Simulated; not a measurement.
**Single-point calculation, with input and output: TiOs**

- system: TiOs (2 atoms in the cell)
- method: DFT, PBEsol, plane waves, PAW, spin-orbit coupling

The structure derives from an entry of the Crystallography Open Database.

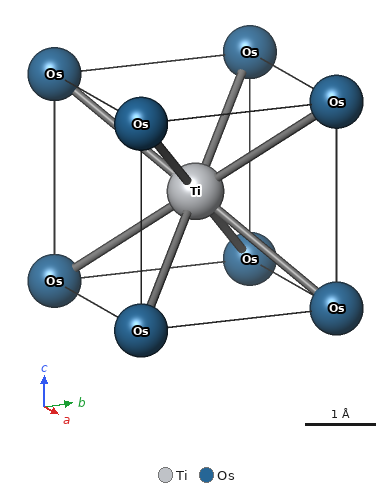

Fig. 1: The structure as given in the input (ball-and-stick view of the cell of the calculation, seen slightly off an axis). An atom can appear more than once, as a periodic image. Near neighbours in the periodic cell (some may lie outside the picture): Ti has 8 Os at 2.67 Å; Os has 8 Ti at 2.67 Å.

## Input file
```yaml
crystal:
  lattice:
    - [3.0799995783, 0.0, 0.0]
    - [0.0, 3.0799995783, 0.0]
    - [0.0, 0.0, 3.0799995783]
  atoms:
    - { symbol: Ti, position: [0.5, 0.5, 0.5] }
    - { symbol: Os, position: [0.0, 0.0, 0.0] }
basis:
  ecutwfc: "40.4 Ry"
  ecutrho_ratio: 4
kpoints:
  mp_grid: { grid: [8, 8, 8] }
hamiltonian:
  xc: pbesol
scf:
  occupations: { method: gaussian, width: 0.05 }
output:
  forces: true
  stress: true
  write_density: true
  write_potential: true
  elf: true
  volumetric_format: npy
magnetization:
  noncollinear: true
  spin_orbit: true
```

Machine: 4 threads of Intel Xeon @ 2.50GHz (Skylake/Cascade Lake), 16 GiB of memory available, shared host.

Launch command:
```bash
dft run input.yaml --threads 4 --pin off --max-ram 9216MiB --backend cpu --events-out ev --progress --plain --runs-dir out
```

## Output
```
Engine: dft, x86_64-unknown-linux-gnu
Pseudopotentials: kind: paw_fr
Pseudopotential: Ti, paw_fr, valence charge 12, recommended cutoff 420 eV (normal), Ti.paw#standard-fr
Pseudopotential: Os, paw_fr, valence charge 16, recommended cutoff 420 eV (normal), Os.paw#standard-fr
Functional definition: PBEsol
  exchange = pbesol_x
  correlation = pbesol_c
non-collinear run that drives no moment, with spin-orbit: no starting moment large enough to seed its density (crystal.atoms[].spin), no starting occupations that ask for one, no magnetisation constraint and no magnetic field, so the semilocal B_xc is pinned to zero
Crystal: 2 atoms, lattice volume = 29.218 Å³
Basis set: ecut = 549.6700021689576 eV, 847 PW (Γ), exchange–correlation on 48×48×48 points (8 copies of the dense FFT grid, shifted against one another)
Bands: 36, of which v1, the nominal top of the filled ones, is band 28 counted from 1 (27 counted from 0)
Symmetry: 48 space group operations + 48 with time reversal
Magnetic group: BNS 221.93 (UNI 1595), of the structure as read, at distance tolerance 3.1e-5 Å
k-points: 35 of 512
Projection manifold: j_resolved (fully-relativistic pseudo-atomic orbitals)
Non-local potential: Ti, projectors of the file, l = 0: 3, l = 1: 4, l = 2: 6, l = 3: 2
Non-local potential: Os, projectors of the file, l = 0: 3, l = 1: 4, l = 2: 4, l = 3: 2
PAW form: soft (Blöchl's): semilocal exchange-correlation on the pseudo side does not see the compensation charge
PAW frozen core: Ti, regenerated for the run's functional, and the local potential with it (the file was generated under x = pbe(κ = 0.804, μ = 0.2195149727645171), c = pbe(β = 0.06672455060314922))
PAW frozen core: Os, regenerated for the run's functional, and the local potential with it (the file was generated under x = pbe(κ = 0.804, μ = 0.2195149727645171), c = pbe(β = 0.06672455060314922))
PAW one-centre angular grid: Ti, 590 points (default); XC on 96 Gauss nodes
PAW one-centre angular grid: Os, 590 points (default); XC on 64 Gauss nodes
Initial density: superposition of atomic densities (chi_scale 0.1, normalization cell, long waves kept (reshape's long-wave potential 0.00 eV rms))
Initial wavefunctions: pseudopotential atomic-orbital guess
Functional: x = pbesol(κ = 0.804, μ = 0.12345679012345678), c = pbesol(β = 0.046)
SCF iter   1: F=—  HF=-13756.239117 eV  |F-HF|=—  |Δ(HF+E_count)|=         —  Δρ=1.28e-1  dr2=7.42e0  dr2_m=0.00e0 (ungated)  ethr=3.10e-3  |M|=0.00e0 ∫|m|=0.00e0 μB  |m|>n=0.0e0 m-floor=0.0e0 τ_xc=0.0e0  β_m=0.30  ⟨swp⟩=5.8  Hψ=2680  notcnv=0
preconditioner: auto → none  [insulator: Δε(μ)=0.131 eV  Ē_g=4.917 eV  σ=0.050 eV  W_gap=0.61  n_scr=6 (ndim 8)  ℏωp=23.8 eV  f_vac=0.000  D(μ)=0.52/eV (n_scr^D=0)  ε∞_Penn≈24.4]
SCF iter   2: F=—  HF=-13756.461507 eV  |F-HF|=—  |Δ(HF+E_count)|=   2.22e-1  Δρ=1.30e-1  dr2=8.46e0  dr2_m=0.00e0 (ungated)  ethr=3.10e-3  |M|=0.00e0 ∫|m|=0.00e0 μB  |m|>n=0.0e0 m-floor=0.0e0 τ_xc=0.0e0  β_m=0.23  ⟨swp⟩=3.0  Hψ=1416  notcnv=0  defer=106
SCF iter   3: F=—  HF=-13755.205485 eV  |F-HF|=—  |Δ(HF+E_count)|=    1.26e0  Δρ=3.97e-2  dr2=3.09e-1  dr2_m=0.00e0 (ungated)  ethr=3.10e-3  |M|=0.00e0 ∫|m|=0.00e0 μB  |m|>n=0.0e0 m-floor=0.0e0 τ_xc=0.0e0  β_m=0.58  ⟨swp⟩=2.9  Hψ=1137  notcnv=0  defer=90
SCF iter   4: F=—  HF=-13755.276356 eV  |F-HF|=—  |Δ(HF+E_count)|=   7.09e-2  Δρ=5.11e-2  dr2=1.21e0  dr2_m=0.00e0 (ungated)  ethr=1.10e-3  |M|=0.00e0 ∫|m|=0.00e0 μB  |m|>n=0.0e0 m-floor=0.0e0 τ_xc=0.0e0  β_m=0.79  ⟨swp⟩=3.2  Hψ=1248  notcnv=0  defer=100  recentre
SCF iter   5: F=—  HF=-13755.212993 eV  |F-HF|=—  |Δ(HF+E_count)|=   6.34e-2  Δρ=3.45e-2  dr2=4.50e-1  dr2_m=0.00e0 (ungated)  ethr=1.10e-3  |M|=0.00e0 ∫|m|=0.00e0 μB  |m|>n=0.0e0 m-floor=0.0e0 τ_xc=0.0e0  β_m=0.58  ⟨swp⟩=3.0  Hψ=1251  notcnv=0  defer=104
SCF iter   6: F=—  HF=-13755.141667 eV  |F-HF|=—  |Δ(HF+E_count)|=   7.13e-2  Δρ=1.46e-2  dr2=9.27e-2  dr2_m=0.00e0 (ungated)  ethr=1.10e-3  |M|=0.00e0 ∫|m|=0.00e0 μB  |m|>n=0.0e0 m-floor=0.0e0 τ_xc=0.0e0  β_m=0.32  ⟨swp⟩=2.0  Hψ=826  notcnv=0  defer=106
SCF iter   7: F=—  HF=-13755.127405 eV  |F-HF|=—  |Δ(HF+E_count)|=   1.43e-2  Δρ=1.60e-3  dr2=1.05e-3  dr2_m=0.00e0 (ungated)  ethr=3.31e-4  |M|=0.00e0 ∫|m|=0.00e0 μB  |m|>n=0.0e0 m-floor=0.0e0 τ_xc=0.0e0  β_m=0.46  ⟨swp⟩=2.1  Hψ=796  notcnv=0  defer=106
SCF iter   8: F=—  HF=-13755.127297 eV  |F-HF|=—  |Δ(HF+E_count)|=   1.08e-4  Δρ=1.12e-4  dr2=1.80e-6  dr2_m=0.00e0 (ungated)  ethr=3.74e-6  |M|=0.00e0 ∫|m|=0.00e0 μB  |m|>n=0.0e0 m-floor=0.0e0 τ_xc=0.0e0  β_m=0.65  ⟨swp⟩=2.1  Hψ=804  notcnv=0  defer=106
SCF iter   9: F=—  HF=-13755.127315 eV  |F-HF|=—  |Δ(HF+E_count)|=   1.77e-5  Δρ=4.56e-5  dr2=8.13e-7  dr2_m=0.00e0 (ungated)  ethr=6.42e-9  |M|=0.00e0 ∫|m|=0.00e0 μB  |m|>n=0.0e0 m-floor=0.0e0 τ_xc=0.0e0  β_m=0.69  ⟨swp⟩=2.1  Hψ=1045  notcnv=0  defer=106
SCF iter  10: F=—  HF=-13755.127315 eV  |F-HF|=—  |Δ(HF+E_count)|=   1.07e-7  Δρ=1.96e-5  dr2=1.77e-7  dr2_m=0.00e0 (ungated)  ethr=2.90e-9  |M|=0.00e0 ∫|m|=0.00e0 μB  |m|>n=0.0e0 m-floor=0.0e0 τ_xc=0.0e0  β_m=0.85  ⟨swp⟩=1.9  Hψ=640  notcnv=0  defer=106
SCF iter  11: F=-13755.127315 eV  HF=-13755.127315 eV  |F-HF|=5.21e-9  |Δ(HF+E_count)|=   2.42e-8  Δρ=3.58e-6  dr2=5.46e-9  dr2_m=0.00e0 (ungated)  ethr=3.57e-10  |M|=0.00e0 ∫|m|=0.00e0 μB  |m|>n=0.0e0 m-floor=0.0e0 τ_xc=0.0e0  ⟨swp⟩=10.5  Hψ=3382  notcnv=0
SCF 1 converged in 11 iterations: F = -13755.127315 eV  dr2 = 5.46e-9
  greatest PAW one-centre occupation: 1.000 electrons in one spin orbital (limit 2), on the Os atom at site 1 (counted from 0), in its partial waves of l = 0
```

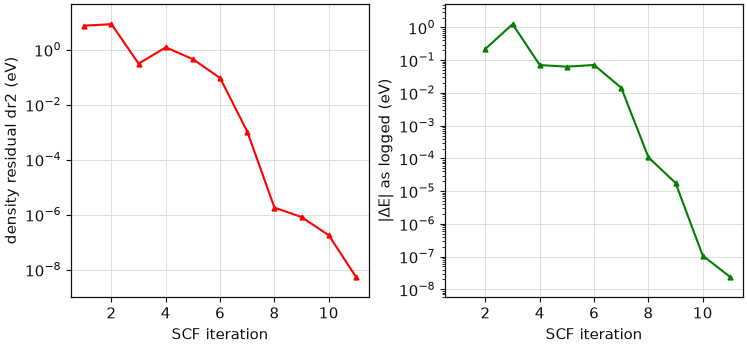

Fig. 2: Convergence of the self-consistent field: density residual dr2 and size of the energy change against the SCF iteration. The residual comes down, with one marked jump up, by a factor of about 4, at step 4.

```
SCF converged after 11 iterations
Magnetization: |M| = 0.0000 μB,  M = (+0.0000, +0.0000, +0.0000) μB
Absolute magnetization: 0.0000 μB (∫|m|)
  site 0: m = (+0.0000, +0.0000, +0.0000) μB, |m| = 0.0000 μB  (R = 1.10 Å)
  site 1: m = (+0.0000, +0.0000, +0.0000) μB, |m| = 0.0000 μB  (R = 1.10 Å)
Free energy (F): -13755.127315 eV
Harris-Foulkes:  -13755.127315 eV  (|F-HF|=5.21e-9)
Internal energy: -13755.126767 eV  (E = F + TS)
E sigma→0 (E₀):  -13755.127041 eV
Entropy (-TS):   -0.000548 eV (-0.274 meV/atom)
Fermi energy:    20.332211 eV
--- Per-component energies (eV) ---
  E_band       = -231.743294
  E_kinetic    = 836.029167
  E_local      = -1580.155228  (includes V_loc(G=0)·N_el)
  E_nonlocal   = 0.189265
  E_hartree    = 648.605991
  E_xc         = -363.146053
  E_vxc        = -407.015357  (∫ρ·V_xc dr)
  E_paw        = -9924.200172  (= ΣΔE_a)
  E_vpaw       = -378.003888  (= ΣTr[D̂ρ^β])
  E_aug_tail   = -0.000081  (compensation charges beyond the density's cutoff)
  E_ewald      = -3372.842523
  E_core_change = 0.392866  (= ΣΔE_core)
  E_smearing   = -0.000548  (= −TS)
  E_closure    = -0.000000  (closes the sum)
  Σ components = -13755.127315   (vs F -13755.127315, Δ=0.00e0)
--- Forces (eV/Å), atoms counted from 1 ---
  atom   1  Ti     0.00000000    -0.00000000     0.00000000
  atom   2  Os    -0.00000000     0.00000000     0.00000000
  max |Σ_I F_I| component: 1.66e-29 eV/Å
--- Stress (GPa, compression-positive) ---
       -4.518071       0.000000       0.000000
        0.000000      -4.518071       0.000000
        0.000000       0.000000      -4.518071
  P = ⅓ Tr σ = -4.5181 GPa (-45.181 kbar)
--- Band table (eV; the first three rows and the last of 35) ---
  k-point 0: bands = ["-65.5549", "-65.5549", "-36.4796", "-36.4796", "-33.9906", "-33.9906", "-21.7412", "-21.7412", "-21.7412", "-21.7412", "-13.1875", "-13.1875", "-12.5085", "-12.5085", "-12.5085", "-12.5085", "11.6646", "11.6646", "14.8789", "14.8789", "14.8789", "14.8789", "18.7173", "18.7173", "18.7173", "18.7173", "19.2003", "19.2003", "22.0848", "22.0848", "22.0848", "22.0848", "23.8537", "23.8537", "23.8537", "23.8537"]
  k-point 1: bands = ["-65.5541", "-65.5541", "-36.4778", "-36.4778", "-33.9925", "-33.9925", "-21.7578", "-21.7578", "-21.7372", "-21.7372", "-13.1991", "-13.1991", "-12.5358", "-12.5358", "-12.5101", "-12.5101", "12.0022", "12.0022", "15.0378", "15.0378", "15.1295", "15.1295", "18.6553", "18.6553", "18.7602", "18.7602", "19.2244", "19.2244", "21.7481", "21.7481", "22.1921", "22.1921", "23.1384", "23.1384", "23.3411", "23.3411"]
  k-point 2: bands = ["-65.5521", "-65.5521", "-36.4734", "-36.4734", "-33.9969", "-33.9969", "-21.7975", "-21.7975", "-21.7275", "-21.7275", "-13.2308", "-13.2308", "-12.5967", "-12.5967", "-12.5141", "-12.5141", "12.9182", "12.9182", "15.4859", "15.4859", "15.7692", "15.7692", "18.5206", "18.5206", "18.7640", "18.7640", "19.4527", "19.4527", "20.8924", "20.8924", "21.8948", "21.8948", "22.1999", "22.1999", "22.5234", "22.5234"]
  k-point 34: bands = ["-65.5382", "-65.5382", "-36.4141", "-36.4141", "-34.0525", "-34.0525", "-21.8946", "-21.8946", "-21.8946", "-21.8946", "-13.3750", "-13.3750", "-12.7278", "-12.7278", "-12.7278", "-12.7278", "16.3646", "16.3646", "16.3646", "16.3646", "16.7720", "16.7720", "18.0501", "18.0501", "18.8991", "18.8991", "18.8991", "18.8991", "21.5651", "21.5651", "21.5651", "21.5651", "23.2543", "23.2543", "23.2543", "23.2543"]
```

## File rho_z.tsv
```
# z_ang	rho[e/angstrom^3]	m_x[e/angstrom^3]	m_y[e/angstrom^3]	m_z[e/angstrom^3]	m_norm[e/angstrom^3]
# format = dft-planar-average/11
# lattice	3.079999578	0.000000000	0.000000000
# lattice	0.000000000	3.079999578	0.000000000
# lattice	0.000000000	0.000000000	3.079999578
# sites	2
# site	22	1.539999789	1.539999789	1.539999789
# site	76	0.000000000	0.000000000	0.000000000
0.000000	1.418275e0	0.000000e0	0.000000e0	0.000000e0	0.000000e0
0.128333	1.387556e0	0.000000e0	0.000000e0	0.000000e0	0.000000e0
0.256667	1.284250e0	0.000000e0	0.000000e0	0.000000e0	0.000000e0
0.385000	1.100456e0	0.000000e0	0.000000e0	0.000000e0	0.000000e0
0.513333	8.699735e-1	0.000000e0	0.000000e0	0.000000e0	0.000000e0
0.641667	6.607112e-1	0.000000e0	0.000000e0	0.000000e0	0.000000e0
0.770000	5.383046e-1	0.000000e0	0.000000e0	0.000000e0	0.000000e0
0.898333	5.417450e-1	0.000000e0	0.000000e0	0.000000e0	0.000000e0
1.026667	6.658754e-1	0.000000e0	0.000000e0	0.000000e0	0.000000e0
1.155000	8.629821e-1	0.000000e0	0.000000e0	0.000000e0	0.000000e0
1.283333	1.060746e0	0.000000e0	0.000000e0	0.000000e0	0.000000e0
1.411666	1.196410e0	0.000000e0	0.000000e0	0.000000e0	0.000000e0
1.540000	1.243148e0	0.000000e0	0.000000e0	0.000000e0	0.000000e0
1.668333	1.196410e0	0.000000e0	0.000000e0	0.000000e0	0.000000e0
1.796666	1.060746e0	0.000000e0	0.000000e0	0.000000e0	0.000000e0
1.925000	8.629821e-1	0.000000e0	0.000000e0	0.000000e0	0.000000e0
2.053333	6.658754e-1	0.000000e0	0.000000e0	0.000000e0	0.000000e0
2.181666	5.417450e-1	0.000000e0	0.000000e0	0.000000e0	0.000000e0
2.310000	5.383046e-1	0.000000e0	0.000000e0	0.000000e0	0.000000e0
2.438333	6.607112e-1	0.000000e0	0.000000e0	0.000000e0	0.000000e0
2.566666	8.699735e-1	0.000000e0	0.000000e0	0.000000e0	0.000000e0
2.695000	1.100456e0	0.000000e0	0.000000e0	0.000000e0	0.000000e0
2.823333	1.284250e0	0.000000e0	0.000000e0	0.000000e0	0.000000e0
2.951666	1.387556e0	0.000000e0	0.000000e0	0.000000e0	0.000000e0
```

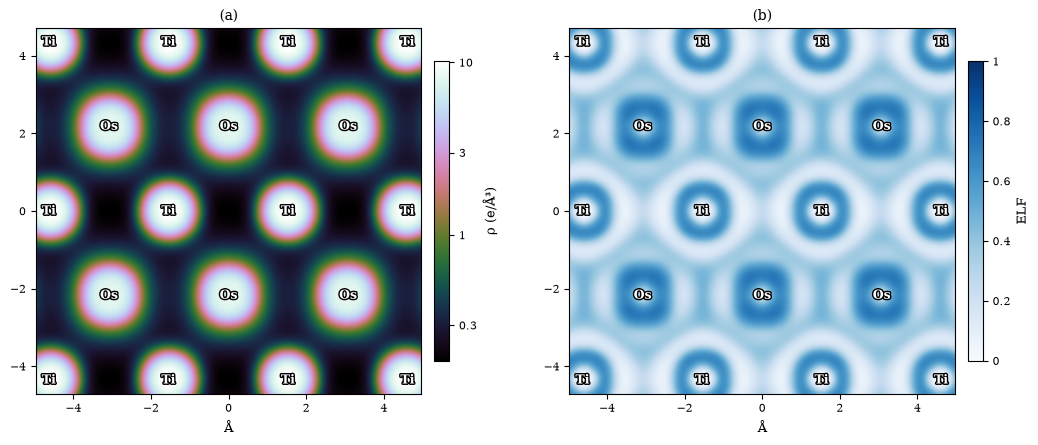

Fig. 3: (a) valence electron density; (b) electron localisation function on the (011) plane of the conventional cell. The section cuts through Ti and Os sites. Ti–Os (2.67 Å): ρ at the midpoint is about 0.38 e/Å³; the ELF is about 0.35 at the midpoint. Away from the nuclei the density in this plane falls to 0.19 e/Å³ at its lowest. The strong features right at Ti and Os lie inside the PAW spheres (semicore, d or f shells) and say nothing about bonding. In a PAW calculation such maps are meaningful between the atoms, not at the nuclei.

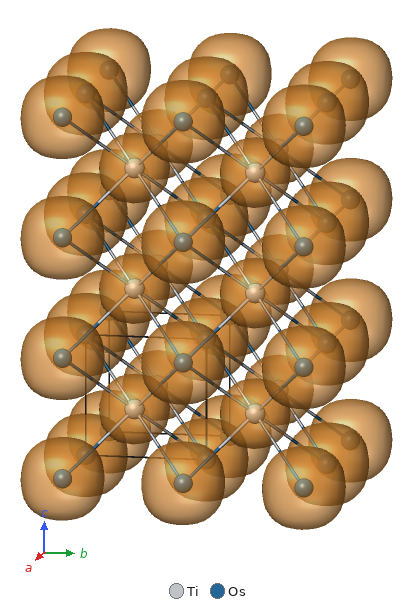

Fig. 4: Isosurface of the valence charge density (pseudo) at 0.6 e/Å³ (orange), seen slightly off an axis. Sticks mark near contacts. The outline is the cell set on symmetry axes. At this value the density breaks into separate islands; it holds about 75 % of the electrons treated as valence (semicore included). It is pinched off along the Ti–Os (2.67 Å) contacts. On the grid the lowest density along these lines, outside the cores, is 0.35 e/Å³ (Ti–Os, 2.67 Å).

## Summary

- outcome: converged
- space group (tolerance 0.01 Å): Pm-3m (221)
- electrons treated: 28
- free energy: −13755.1273 eV
- Fermi energy: 20.332 eV
- net moment of the cell: 0.00 μB
- integrated absolute moment: 0.00 μB
- pressure: −4.52 GPa
- largest force (length of the vector): under 0.001 eV/Å
- wall time: 4.8 s (CPU time 16 s)
- peak memory: 0.63 GiB

## Notes

Settings chosen away from the usual ones: basis.ecutwfc = "40.4 Ry".
